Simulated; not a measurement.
# Atoms in TiPt

TiPt, orthorhombic, space group Pmma (No. 51), a = 4.574 Å, b = 2.739 Å and c = 4.823 Å. This is the relaxed structure, by PBEsol.

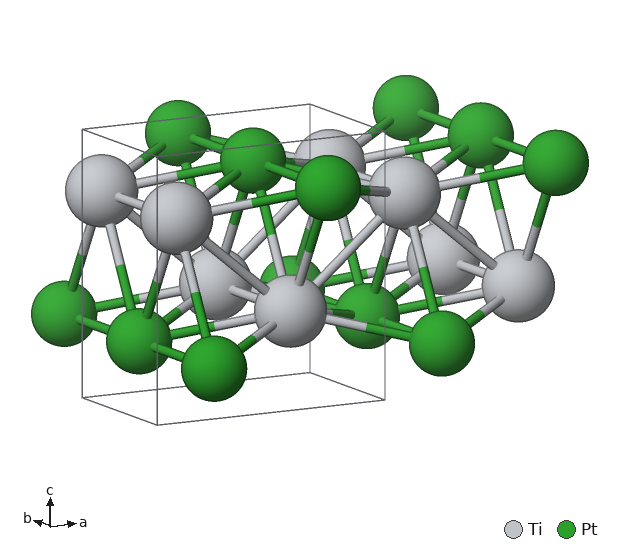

The frame is the conventional cell.

Around each Ti lie eight Pt and four Ti, at the corners of a distorted anticuboctahedron, ten at 2.72–2.81 Å and two at 2.97 Å. Each Pt has eight Ti and four Pt neighbours, ten at 2.72–2.81 Å and two at 2.91 Å, at the corners of a distorted anticuboctahedron.

With 2 formula units in a cell of 60.4 Å³ the density is 13.35 g/cm³.

Run time: 32 s on 4 threads of Arm Neoverse V2, shared host (cell relaxation, PBEsol, TiPt, 4 atoms, k-mesh 10×16×10, cutoff 420 eV).
